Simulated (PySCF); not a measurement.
**Energy of Pt along an even scaling of the cell**

System: Pt (Fm-3m, 1 atom in the cell).
Method: Kohn-Sham DFT of a periodic cell in Gaussian orbitals, PBEsol, DZVP-MOLOPT-SR/GTH-PBE, no spin polarisation (PySCF 2.14.0).

The 7 runs differ only in the geometry, by an even scaling of the cell at fixed fractional positions. The structure derives from an entry of the Crystallography Open Database.

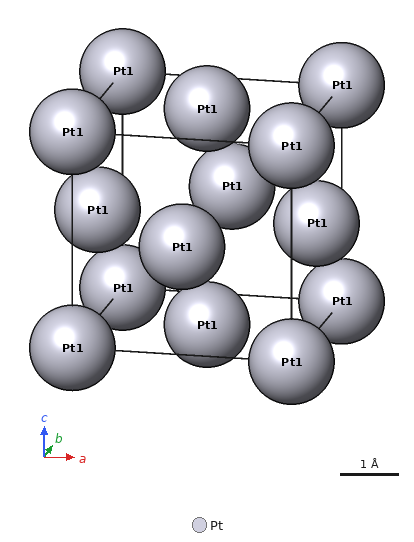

Figure 1. The structure of run 4 (spheres-only view of the cell 4 times as large as that of the calculation, set on its symmetry axes, seen at an oblique angle; atoms are numbered from 1 in the order of the input). An atom can appear more than once, as a periodic image.

### The input of run 4
```python
import json
import numpy as np
from pyscf.pbc import gto, scf, dft, df
from pyscf.pbc.tools import pyscf_ase
from ase.io import read

atoms = read('Pt.xyz')
cell = pyscf_ase.cell_from_ase(atoms)
cell.basis = 'DZVP-MOLOPT-SR-GTH-q18'
cell.pseudo = 'GTH-PBE-q18'
cell.ke_cutoff = 108  # hartree
cell.exp_to_discard = 0.02
cell.precision = 1e-08
cell.max_memory = 5880  # MB
cell.verbose = 4
cell.build()

res = {}
kpts = cell.make_kpts([4, 4, 4])
mf = dft.KRKS(cell, kpts, xc='pbesol')
mf = mf.multigrid_numint()
mf = mf.smearing(sigma=0.00183747, method='fermi')  # hartree
mf.conv_tol = 1e-07
mf.max_cycle = 60

atoms.calc = pyscf_ase.PySCF(method=mf)
print('ASE energy = %.8f eV' % atoms.get_potential_energy())
mf = atoms.calc.method_scan
res.update(converged=bool(mf.converged), e_tot=mf.e_tot, nelec=cell.nelectron, nao=cell.nao, mesh=list(map(int, cell.mesh)), a=cell.lattice_vectors().tolist(), coords=cell.atom_coords().tolist(),
           mo_energy=[np.real(x).tolist() for x in mf.mo_energy], mo_occ=[np.real(x).tolist() for x in mf.mo_occ])
res.update(e_free=mf.e_free, e_zero=mf.e_zero)
res.update(kpts=cell.get_scaled_kpts(kpts).tolist())
res['parts'] = {k: float(np.real(v)) for k, v in mf.scf_summary.items() if np.isscalar(v)}
json.dump(res, open('results.json', 'w'))
if not mf.converged:
    raise SystemExit('SCF not converged')

print('levels (eV)')
for i, kp in enumerate(res['kpts'][:40]):
    print('k %7.4f %7.4f %7.4f  ' % tuple(kp), ' '.join('%.3f' % (x * 27.211386) for x in res['mo_energy'][i][:14]))

# Mulliken populations
dm, s = np.asarray(mf.make_rdm1()), np.asarray(mf.get_ovlp())
sites = cell.aoslice_by_atom()[:, 2:]
tot = np.einsum('kij,kji->i', dm, s).real / len(kpts)
res['mulliken'] = [cell.atom_charge(i) - tot[a0:a1].sum() for i, (a0, a1) in enumerate(sites)]
print('Mulliken charges', np.round(res['mulliken'], 5))
res['done'] = True
json.dump(res, open('results.json', 'w'))
```

### File Pt.xyz of run 4
```
1
Lattice="0.0000000000 1.9609000000 1.9609000000 1.9609000000 0.0000000000 1.9609000000 1.9609000000 1.9609000000 0.0000000000" Properties=species:S:1:pos:R:3 pbc="T T T"
Pt     0.0000000000      0.0000000000      0.0000000000
```

Command:
```bash
OMP_NUM_THREADS=4 python -u run.py > log
```

Lattice vectors (Å) and fractional positions of run 4:
```
   0.000000    1.960900    1.960900
   1.960900    0.000000    1.960900
   1.960900    1.960900    0.000000
Pt  0.000000  0.000000  0.000000
```

Run 5 has the same physical settings and fractional positions; its lattice vectors (Å) are:
```
   0.000000    1.973886    1.973886
   1.973886    0.000000    1.973886
   1.973886    1.973886    0.000000
```

### Results, with one run withheld

```tsv
run	volume per atom (Å³)	free energy per atom, from the lowest run given (meV)
1	14.175	53.94
2	14.477	21.89
3	14.778	4.48
4	15.080	0.00
5	15.381	?
6	15.683	23.97
7	15.985	49.87
```

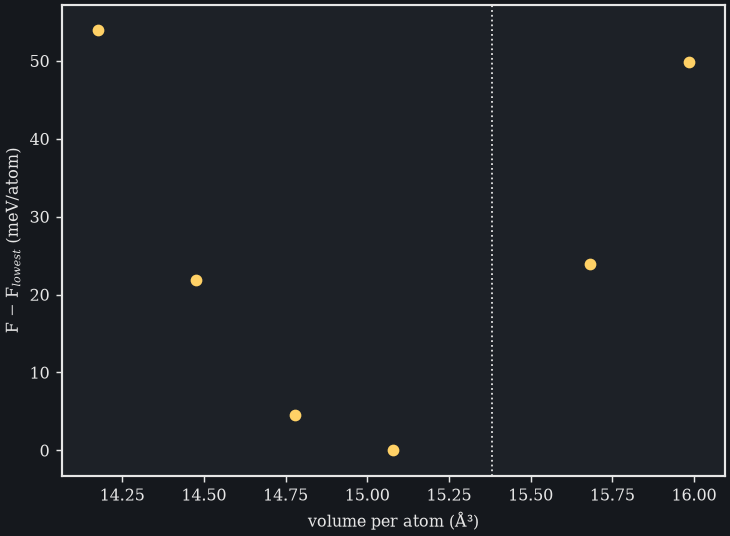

Figure 2. Free energy per atom of the runs given; the dotted line marks run 5.

Fit the runs given and predict run 5.

A cubic polynomial in V^(−2/3) (the Birch–Murnaghan form), fitted to the 6 runs given, misses them by at most 0.03 meV per atom. With x = V^(−2/3) − 0.16436 Å⁻², it reads F = −0.0091444 + 595.31 x + 1.2064e+06 x² + 4.4953e+06 x³ (meV per atom). At run 5 it gives 6.93 meV per atom, and the run itself gives 6.95. The fit has its minimum at 15.041 Å³ per atom, where V d²F/dV² gives 307 GPa: the bulk modulus at this level, since symmetry fixes the shape and the positions.

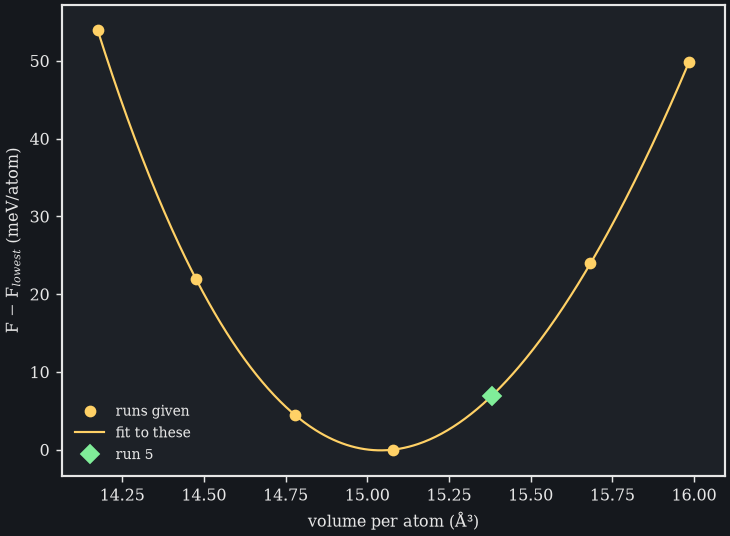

Figure 3. The fit and the withheld run.

### Output, shortened to warnings, some set-up lines, iterations and results (run 5)
```
[...]
cycle= 1 E= -120.021284048471  delta_E= -2.55  |g|= 2.53  |ddm|= 34.6
cycle= 2 E= -119.994969682885  delta_E= 0.0263  |g|= 2.89  |ddm|= 19.7
cycle= 3 E= -120.07863377877  delta_E= -0.0837  |g|= 0.12  |ddm|= 11.8
cycle= 4 E= -120.078802477691  delta_E= -0.000169  |g|= 0.00203  |ddm|= 0.46
cycle= 5 E= -120.078802334539  delta_E= 1.43e-07  |g|= 0.000142  |ddm|= 0.00911
cycle= 6 E= -120.078802338556  delta_E= -4.02e-09  |g|= 2.97e-06  |ddm|= 0.000561
    sigma = 0.00183747  Optimized mu = 0.853776247493  entropy = 0.504970104407
nelec by numeric integration = 18.000000000000032
    Total E(T) = -120.078802338185  Free energy = -120.079730205603  E0 = -120.079266271894
Extra cycle  E= -120.078802338185  delta_E= 3.71e-10  |g|= 3.35e-06  |ddm|= 5.18e-05
converged SCF energy = -120.078802338185
ASE energy = -3267.51064324 eV
levels (eV)
k  0.0000  0.0000  0.0000   -75.051 -29.738 -29.738 -29.738 12.812 19.270 19.270 19.270 21.439 21.439 43.455 46.151 46.151 46.151
k  0.0000  0.0000  0.2500   -75.038 -29.955 -29.770 -29.770 14.835 18.885 19.649 19.649 21.601 21.601 37.094 46.775 46.857 46.857
k  0.0000  0.0000  0.5000   -75.028 -30.166 -29.801 -29.801 15.742 19.231 19.231 22.327 23.062 23.062 28.684 43.524 43.525 48.923
k  0.0000  0.0000  0.7500   -75.038 -29.955 -29.770 -29.770 14.835 18.885 19.649 19.649 21.601 21.601 37.094 46.775 46.857 46.857
k -0.0000  0.2500  0.0000   -75.038 -29.955 -29.770 -29.770 14.835 18.885 19.649 19.649 21.601 21.601 37.094 46.775 46.857 46.857
k  0.0000  0.2500  0.2500   -75.034 -29.946 -29.820 -29.820 15.537 17.701 20.047 20.894 20.894 22.194 40.505 40.505 42.081 43.264
k  0.0000  0.2500  0.5000   -75.022 -30.095 -29.913 -29.851 16.816 17.966 19.464 20.862 23.185 25.907 30.419 37.204 38.951 44.490
k  0.0000  0.2500  0.7500   -75.026 -30.046 -29.922 -29.802 17.160 18.405 18.826 20.518 21.297 24.798 34.057 35.741 44.227 44.616
k -0.0000  0.5000  0.0000   -75.028 -30.166 -29.801 -29.801 15.742 19.231 19.231 22.327 23.062 23.062 28.684 43.524 43.525 48.923
k -0.0000  0.5000  0.2500   -75.022 -30.095 -29.913 -29.851 16.816 17.966 19.464 20.862 23.185 25.907 30.419 37.204 38.951 44.490
k  0.0000  0.5000  0.5000   -75.017 -30.144 -29.900 -29.900 16.048 16.476 23.051 23.490 23.490 24.539 31.691 35.167 35.167 46.035
k  0.0000  0.5000  0.7500   -75.022 -30.095 -29.913 -29.851 16.816 17.966 19.464 20.862 23.185 25.907 30.419 37.204 38.951 44.490
k -0.0000  0.7500  0.0000   -75.038 -29.955 -29.770 -29.770 14.835 18.885 19.649 19.649 21.601 21.601 37.094 46.775 46.857 46.857
k  0.0000  0.7500  0.2500   -75.026 -30.046 -29.922 -29.802 17.160 18.405 18.826 20.518 21.297 24.798 34.057 35.741 44.227 44.616
k  0.0000  0.7500  0.5000   -75.022 -30.095 -29.913 -29.851 16.816 17.966 19.464 20.862 23.185 25.907 30.419 37.204 38.951 44.490
k  0.0000  0.7500  0.7500   -75.034 -29.946 -29.820 -29.820 15.537 17.701 20.047 20.894 20.894 22.194 40.505 40.505 42.081 43.264
k  0.2500 -0.0000 -0.0000   -75.038 -29.955 -29.770 -29.770 14.835 18.885 19.649 19.649 21.601 21.601 37.094 46.775 46.857 46.857
[...]
```

Notes: Points of doubt noted for this run: coarse mesh. Spin–orbit coupling is left out, which matters for Pt. The k-point mesh is coarse for a cell of this size, so the results may not be converged.

Timing: 7 timed runs behind this needed 29 to 44 s of wall time each (median 35 s), on 4 threads of Arm Neoverse V1. The hosts were shared with other jobs, which can slow a run.
